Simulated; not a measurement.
# Magnetic order in a calculation of GdB₆

GdB₆, cubic, space group Pm3̄m (No. 221). Collinear spins, PBEsol+U. Red arrows stand for moments up, blue ones for moments down; the arrows' direction in space is only a way to draw them. Other atoms are drawn small. Thin lines mark a cell that repeats in the calculation.

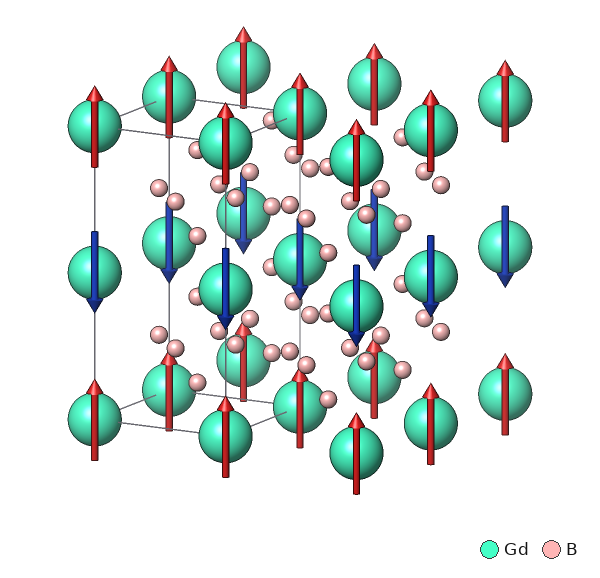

The Gd atoms carry 7.06 μB each, as the program attributes them to the atoms. Counted once each, as many moments point up as down, so the order is antiferromagnetic; the picture shows some atoms more than once. Seen from any one Gd atom, of the 6 Gd at 4.11 Å, 4 are parallel and 2 antiparallel; of the 12 Gd at 5.82 Å, 4 are parallel and 8 antiparallel. Whether this order is the lowest in energy takes runs of other orders to tell.

Measured cost: 9.8 s on 8 threads of Arm Neoverse V1, shared host (SCF, PBEsol+U, spin-polarised, GdB6, 14 atoms, k-mesh 10×10×5, cutoff 420 eV).
